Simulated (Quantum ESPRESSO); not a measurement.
# HoAs: parallel and opposed starts

A self-consistent run ends on one state, which hangs on the start. Several orders of HoAs are started in Quantum ESPRESSO and their energies compared.

Main program and level: Quantum ESPRESSO 7.5; PBE; plane waves with SSSP 1.3 efficiency PBE potentials, no spin-orbit coupling.

## Step 1: Set-up

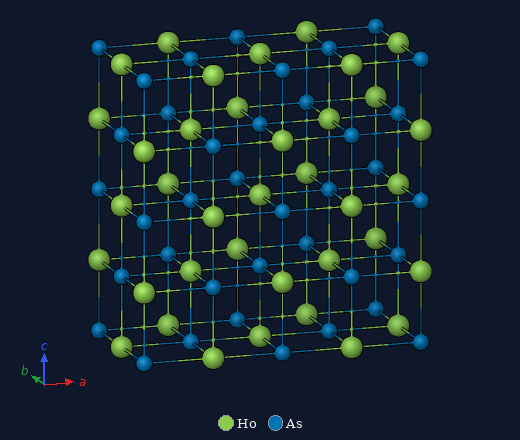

Start, viewed slightly off an axis; holmium green, arsenic blue. 2×1×2 cells are drawn. This picture shows the conventional cell, with its axes. Some periodic images of atoms are drawn too.

The cell comes from the Crystallography Open Database.

## Step 2: Run 1 (ferro +)

The signs are those of the starting moments on the seeded atoms, the atoms that are given a moment.

Input file pw.in:

```
&CONTROL
  calculation = 'scf'
  prefix = 'pwscf'
  outdir = './tmp'
  pseudo_dir = './pseudo'
  disk_io = 'nowf'
/
&SYSTEM
  ibrav = 0
  celldm(1) = 8
  nat = 2
  ntyp = 2
  ecutwfc = 50
  ecutrho = 400
  nbnd = 22
  occupations = 'smearing'
  smearing = 'fd'
  degauss = 0.00734986
  nspin = 2
  starting_magnetization(1) = 0.1905
  starting_magnetization(2) = 0
/
&ELECTRONS
  conv_thr = 4d-09
  electron_maxstep = 150
  mixing_beta = 0.3
/
ATOMIC_SPECIES
Ho    164.9303 Ho.paw.z_21.atompaw.wentzcovitch.v1.2.upf
As     74.9216 As.pbe-n-rrkjus_psl.0.2.UPF
CELL_PARAMETERS alat
   0.0000000000000    0.6813643758104    0.6813643758104
   0.6813643758104    0.0000000000000    0.6813643758104
   0.6813643758104    0.6813643758104    0.0000000000000
ATOMIC_POSITIONS crystal
Ho      0.5000000000    0.5000000000    0.5000000000
As      0.0000000000    0.0000000000    0.0000000000
K_POINTS automatic
8 8 8 0 0 0
```

On the command line:

```bash
> OMP_NUM_THREADS=1 mpirun -n 2 pw.x -nk 2 -in pw.in > pw.out
```

The log of the run:

```text
Program PWSCF v.7.5 starts

     file Ho.paw.z_21.atompaw.wentzcovitch.v1.2.upf: wavefunction(s)  6S 0P 5D 0D 4F 0F renormalized
     Message from routine setup:
     using ibrav=0 with symmetry is DISCOURAGED, use correct ibrav instead

     K-points division:     npool     =       2
     Subspace diagonalization in iterative solution of the eigenvalue problem:

     G-vector sticks info
     --------------------
     sticks:   dense  smooth     PW     G-vecs:    dense   smooth      PW
     Sum        1639     823    253                43895    15473    2637

     Using Slab Decomposition

     bravais-lattice index     =            0
     lattice parameter (alat)  =       8.0000  a.u.
     unit-cell volume          =     323.9203 (a.u.)^3
     number of atoms/cell      =            2
     number of atomic types    =            2
     number of electrons       =        26.00
     number of Kohn-Sham states=           22
     kinetic-energy cutoff     =      50.0000  Ry
     charge density cutoff     =     400.0000  Ry
     scf convergence threshold =      4.0E-09
     mixing beta               =       0.3000
     number of iterations used =            8  plain     mixing
     Exchange-correlation= PBE
                           (   1   4   3   4   0   0   0)

     celldm(1)=   8.000000  celldm(2)=   0.000000  celldm(3)=   0.000000
     celldm(4)=   0.000000  celldm(5)=   0.000000  celldm(6)=   0.000000

     crystal axes: (cart. coord. in units of alat)
               a(1) = (   0.000000   0.681364   0.681364 )
               a(2) = (   0.681364   0.000000   0.681364 )
               a(3) = (   0.681364   0.681364   0.000000 )

     reciprocal axes: (cart. coord. in units 2 pi/alat)
               b(1) = ( -0.733822  0.733822  0.733822 )
               b(2) = (  0.733822 -0.733822  0.733822 )
               b(3) = (  0.733822  0.733822 -0.733822 )

     PseudoPot. # 1 for Ho read from file:
     Ho.paw.z_21.atompaw.wentzcovitch.v1.2.upf
     Pseudo is Projector augmented-wave + core cor, Zval = 21.0
     Generated using ATOMPAW code
     Shape of augmentation charge: BESSEL
     Using radial grid of 1114 points,  8 beta functions with:
                l(1) =   0
                l(2) =   0
                l(3) =   1
                l(4) =   1
                l(5) =   2
                l(6) =   2
                l(7) =   3
                l(8) =   3
     Q(r) pseudized with 0 coefficients

     PseudoPot. # 2 for As read from file:
     As.pbe-n-rrkjus_psl.0.2.UPF
     Pseudo is Ultrasoft + core correction, Zval =  5.0
     Generated using "atomic" code by A. Dal Corso  v.5.0.99 svn rev. 10869
     Using radial grid of 1209 points,  4 beta functions with:
                l(1) =   0
                l(2) =   0
                l(3) =   1
                l(4) =   1
     Q(r) pseudized with 0 coefficients

     atomic species   valence    mass     pseudopotential
     Ho               21.00   164.93030     Ho( 1.00)
     As                5.00    74.92160     As( 1.00)

     Starting magnetic structure
     atomic species   magnetization
     Ho              0.191
     As              0.000

     48 Sym. Ops., with inversion, found

   Cartesian axes

     site n.     atom                  positions (alat units)
         1        Ho     tau(   1) = (   0.6813644   0.6813644   0.6813644  )
         2        As     tau(   2) = (   0.0000000   0.0000000   0.0000000  )

     number of k points=    29  Fermi-Dirac smearing, width (Ry)=  0.0073
                       cart. coord. in units 2pi/alat
        k(    1) = (   0.0000000   0.0000000   0.0000000), wk =   0.0019531
        k(    2) = (   0.0917277   0.0917277  -0.0917277), wk =   0.0156250
        k(    3) = (   0.1834554   0.1834554  -0.1834554), wk =   0.0156250
        k(    4) = (   0.2751832   0.2751832  -0.2751832), wk =   0.0156250
        k(    5) = (  -0.3669109  -0.3669109   0.3669109), wk =   0.0078125
        [... 24 further k-points ...]

     Dense  grid:    43895 G-vectors     FFT dimensions: (  50,  50,  50)

     Smooth grid:    15473 G-vectors     FFT dimensions: (  36,  36,  36)

     Generating pointlists ...
     new r_m :   0.2811 (alat units)  2.2485 (a.u.) for type    1
     new r_m :   0.2811 (alat units)  2.2485 (a.u.) for type    2

     Initial potential from superposition of free atoms

     starting charge      25.9955, renormalised to      26.0000
     Starting wfcs are   36 randomized atomic wfcs
     Checking if some PAW data can be deallocated...

     Self-consistent Calculation

     iteration #  1     ecut=    50.00 Ry     beta= 0.30
     Davidson diagonalization with overlap
     ethr =  1.00E-02,  avg # of iterations =  6.2

     total energy              =    -847.22908620 Ry
     estimated scf accuracy    <       1.02672735 Ry

     total magnetization       =     2.78 Bohr mag/cell
     absolute magnetization    =     2.78 Bohr mag/cell

     iteration #  2     ecut=    50.00 Ry     beta= 0.30
     Davidson diagonalization with overlap
     ethr =  3.95E-03,  avg # of iterations =  3.1

     total energy              =    -846.72815065 Ry
     estimated scf accuracy    <      15.05588358 Ry

     total magnetization       =     5.94 Bohr mag/cell
     absolute magnetization    =     5.95 Bohr mag/cell

     iteration #  3     ecut=    50.00 Ry     beta= 0.30
     Davidson diagonalization with overlap
     ethr =  3.95E-03,  avg # of iterations =  2.0

     total energy              =    -847.96514507 Ry
     estimated scf accuracy    <       0.21645091 Ry

     total magnetization       =     4.03 Bohr mag/cell
     absolute magnetization    =     4.06 Bohr mag/cell

     [... further iterations left out ...]

     iteration # 21     ecut=    50.00 Ry     beta= 0.30
     Davidson diagonalization with overlap
     ethr =  4.21E-09,  avg # of iterations =  2.2

     total energy              =    -847.97940596 Ry
     estimated scf accuracy    <       0.00000030 Ry

     total magnetization       =     3.84 Bohr mag/cell
     absolute magnetization    =     3.84 Bohr mag/cell

     iteration # 22     ecut=    50.00 Ry     beta= 0.30
     Davidson diagonalization with overlap
     ethr =  1.15E-09,  avg # of iterations =  2.3

     total energy              =    -847.97940973 Ry
     estimated scf accuracy    <       0.00000005 Ry

     total magnetization       =     3.84 Bohr mag/cell
     absolute magnetization    =     3.84 Bohr mag/cell

     iteration # 23     ecut=    50.00 Ry     beta= 0.30
     Davidson diagonalization with overlap
     ethr =  1.88E-10,  avg # of iterations =  2.3

     total energy              =    -847.97940974 Ry
     estimated scf accuracy    <       0.00000002 Ry

     total magnetization       =     3.84 Bohr mag/cell
     absolute magnetization    =     3.84 Bohr mag/cell

     iteration # 24     ecut=    50.00 Ry     beta= 0.30
     Davidson diagonalization with overlap
     ethr =  6.31E-11,  avg # of iterations =  1.9

     Magnetic moment per site  (integrated on atomic sphere of radius R)
     atom   1 (R=0.281)  charge= 18.5625  magn=  3.7374
     atom   2 (R=0.281)  charge=  3.8516  magn=  0.0418

     End of self-consistent calculation

     [... lines left out ...]
     the Fermi energy is    10.9764 ev

!    total energy              =    -847.97940974 Ry
     estimated scf accuracy    <          7.3E-10 Ry
     smearing contrib. (-TS)   =      -0.03201536 Ry
     internal energy E=F+TS    =    -847.94739438 Ry

     The total energy is F=E-TS. E is the sum of the following terms:
     one-electron contribution =    -226.59810511 Ry
     hartree contribution      =     120.45231580 Ry
     xc contribution           =     -39.83930953 Ry
     ewald contribution        =    -216.97179552 Ry
     one-center paw contrib.   =    -484.99050002 Ry

     total magnetization       =     3.84 Bohr mag/cell
     absolute magnetization    =     3.84 Bohr mag/cell

     convergence has been achieved in  24 iterations

=------------------------------------------------------------------------------=
   JOB DONE.
=------------------------------------------------------------------------------=
```

Wall time 2.7 min (2 MPI ranks of Arm Neoverse N1, shared host); peak memory 0.6 GiB; 5.4 min of CPU time.

Spin moment in the atom's sphere by atom:

| atom | spin moment in the atom's sphere (μB) |
| --- | --- |
| Ho1 | 3.74 |
| As2 | 0.04 |

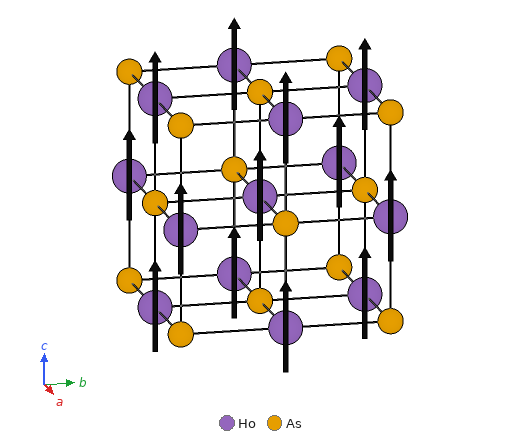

Spin moment in the atom's sphere as arrows, the longest 3.74 μB. Up and down stand for the sign. Arrows give size and sign along the axis of quantisation, drawn up and down the page. Some periodic images of atoms are drawn too.

Read from the output:

```yaml
smearing_term_ts: 0.4356 eV
magnetization: 3.844 μB
absolute_magnetization: 3.844 μB
final_state: ferromagnetic
```

## Step 3: Start 2: antiferro q=(0,1/2,1/2) +−

This order needs a doubled cell of 4 atoms. The wavevector q is in fractions of the reciprocal vectors of the crystal's primitive cell, as the cells of these inputs are built from it; moments change sign between cells as cos(2π q·R).

Input file pw.in:

```
&CONTROL
  calculation = 'scf'
  prefix = 'pwscf'
  outdir = './tmp'
  pseudo_dir = './pseudo'
  disk_io = 'nowf'
/
&SYSTEM
  ibrav = 0
  celldm(1) = 8
  nat = 4
  ntyp = 3
  ecutwfc = 50
  ecutrho = 400
  nbnd = 35
  occupations = 'smearing'
  smearing = 'fd'
  degauss = 0.00734986
  nspin = 2
  starting_magnetization(1) = 0.1905
  starting_magnetization(2) = -0.1905
  starting_magnetization(3) = 0
/
&ELECTRONS
  conv_thr = 8d-09
  electron_maxstep = 150
  mixing_beta = 0.3
/
ATOMIC_SPECIES
Ho1   164.9303 Ho.paw.z_21.atompaw.wentzcovitch.v1.2.upf
Ho2   164.9303 Ho.paw.z_21.atompaw.wentzcovitch.v1.2.upf
As     74.9216 As.pbe-n-rrkjus_psl.0.2.UPF
CELL_PARAMETERS alat
   0.0000000000000    0.6813643758104    0.6813643758104
   1.3627287516208    0.0000000000000    1.3627287516208
   1.3627287516208    0.6813643758104    0.6813643758104
ATOMIC_POSITIONS crystal
Ho1     0.5000000000    0.0000000000    0.5000000000
Ho2     0.5000000000    0.5000000000    0.5000000000
As      0.0000000000    0.0000000000    0.0000000000
As      0.0000000000    0.5000000000    0.0000000000
K_POINTS automatic
8 4 8 0 0 0
```

The log of the run:

```text
     [... lines left out ...]
Program PWSCF v.7.5 starts
     [... lines left out ...]
     number of atoms/cell      =            4
     [... lines left out ...]
     number of electrons       =        52.00
     number of Kohn-Sham states=           35
     kinetic-energy cutoff     =      50.0000  Ry
     charge density cutoff     =     400.0000  Ry
     scf convergence threshold =      8.0E-09
     [... lines left out ...]
     16 Sym. Ops., with inversion, found
     [... lines left out ...]
     number of k points=    39  Fermi-Dirac smearing, width (Ry)=  0.0073
     [... lines left out ...]
     iteration # 65     ecut=    50.00 Ry     beta= 0.30
     [... lines left out ...]
[key lines of the parts left out:]
total energy              =   -1695.84640161 Ry
total magnetization       =    -3.94 Bohr mag/cell
```

The job ended after 35 min (2 MPI ranks; peak memory 1.2 GiB).

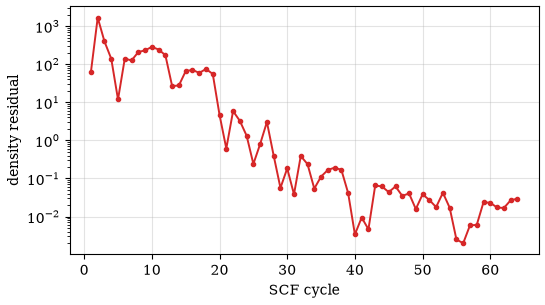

Residual by cycle in this run.

The run was cut off at its time limit.

After 64 cycles the residual stands at 0.030.

## Step 4: Run 3 (antiferro q=(0,0,1/2) +−)

This order needs a doubled cell of 4 atoms.

pw.in: that of step 3 with these lines changed.

```diff
@@ -34,10 +34,10 @@
    0.0000000000000    0.6813643758104    0.6813643758104
-   1.3627287516208    0.0000000000000    1.3627287516208
-   1.3627287516208    0.6813643758104    0.6813643758104
+   0.6813643758104    0.0000000000000    0.6813643758104
+   1.3627287516208    1.3627287516208    0.0000000000000
 ATOMIC_POSITIONS crystal
-Ho1     0.5000000000    0.0000000000    0.5000000000
-Ho2     0.5000000000    0.5000000000    0.5000000000
+Ho1     0.5000000000    0.5000000000    0.2500000000
+Ho2     0.5000000000    0.5000000000    0.7500000000
 As      0.0000000000    0.0000000000    0.0000000000
-As      0.0000000000    0.5000000000    0.0000000000
+As      0.0000000000    0.0000000000    0.5000000000
 K_POINTS automatic
-8 4 8 0 0 0
+8 8 4 0 0 0
```

The log of the run:

```text
     [... lines left out ...]
Program PWSCF v.7.5 starts
     [... lines left out ...]
     number of atoms/cell      =            4
     [... lines left out ...]
     number of electrons       =        52.00
     number of Kohn-Sham states=           35
     kinetic-energy cutoff     =      50.0000  Ry
     charge density cutoff     =     400.0000  Ry
     scf convergence threshold =      8.0E-09
     [... lines left out ...]
     12 Sym. Ops., with inversion, found ( 6 have fractional translation)
     [... lines left out ...]
     number of k points=    35  Fermi-Dirac smearing, width (Ry)=  0.0073
     [... lines left out ...]
     iteration #109     ecut=    50.00 Ry     beta= 0.30
     [... lines left out ...]
[key lines of the parts left out:]
total energy              =   -1695.86919198 Ry
total magnetization       =    -3.93 Bohr mag/cell
```

Elapsed: 41 min, on 2 MPI ranks; peak memory 1.2 GiB.

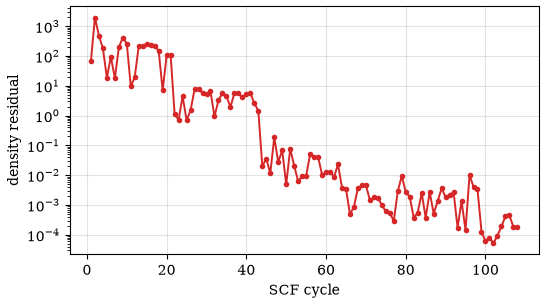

Residual by cycle in this run.

The run was cut off at its time limit.

After 108 cycles the residual stands at 1.9e-4.

## Step 5: Run 4 (no spin polarisation)

Input file pw.in:

```
&CONTROL
  calculation = 'scf'
  prefix = 'pwscf'
  outdir = './tmp'
  pseudo_dir = './pseudo'
  disk_io = 'nowf'
/
&SYSTEM
  ibrav = 0
  celldm(1) = 8
  nat = 2
  ntyp = 2
  ecutwfc = 50
  ecutrho = 400
  nbnd = 20
  occupations = 'smearing'
  smearing = 'fd'
  degauss = 0.00734986
/
&ELECTRONS
  conv_thr = 4d-09
  electron_maxstep = 150
  mixing_beta = 0.3
/
ATOMIC_SPECIES
Ho    164.9303 Ho.paw.z_21.atompaw.wentzcovitch.v1.2.upf
As     74.9216 As.pbe-n-rrkjus_psl.0.2.UPF
CELL_PARAMETERS alat
   0.0000000000000    0.6813643758104    0.6813643758104
   0.6813643758104    0.0000000000000    0.6813643758104
   0.6813643758104    0.6813643758104    0.0000000000000
ATOMIC_POSITIONS crystal
Ho      0.5000000000    0.5000000000    0.5000000000
As      0.0000000000    0.0000000000    0.0000000000
K_POINTS automatic
8 8 8 0 0 0
```

The log of the run:

```text
     [... lines left out ...]
Program PWSCF v.7.5 starts
     [... lines left out ...]
     number of atoms/cell      =            2
     [... lines left out ...]
     number of electrons       =        26.00
     number of Kohn-Sham states=           20
     kinetic-energy cutoff     =      50.0000  Ry
     charge density cutoff     =     400.0000  Ry
     scf convergence threshold =      4.0E-09
     [... lines left out ...]
     48 Sym. Ops., with inversion, found
     [... lines left out ...]
     number of k points=    29  Fermi-Dirac smearing, width (Ry)=  0.0073
     [... lines left out ...]
     iteration # 25     ecut=    50.00 Ry     beta= 0.30
     [... lines left out ...]
     the Fermi energy is    10.7656 ev
!    total energy              =    -847.83104364 Ry
     estimated scf accuracy    <          3.3E-10 Ry
     smearing contrib. (-TS)   =      -0.04881336 Ry
     [... lines left out ...]
     convergence has been achieved in  25 iterations
```

Wall time 96 s (2 MPI ranks); peak memory 0.55 GiB.

This step gave:

| Property | Result |
| --- | --- |
| smearing term TS | 0.6641 eV |
| final state | non-magnetic (no spin polarisation) |

(Continued in part 2 of 2.)

[Logs and program files are shortened in this print: banners, set-up blocks, solver, clock and traceback lines can be left out without a mark of their own.]

[Logs are printed without paths, hosts, clocks, repeated set-up lines and the standing remarks that a program may print on its own settings, such as how far it seeks lower states.]

[Hosts, paths, dates, database ids (printed as entryN), source tags and the programs' standing remarks are cut or masked in the printed files.]

[Where a cell is said to come from a database of computed structures, the database is the Materials Project.]
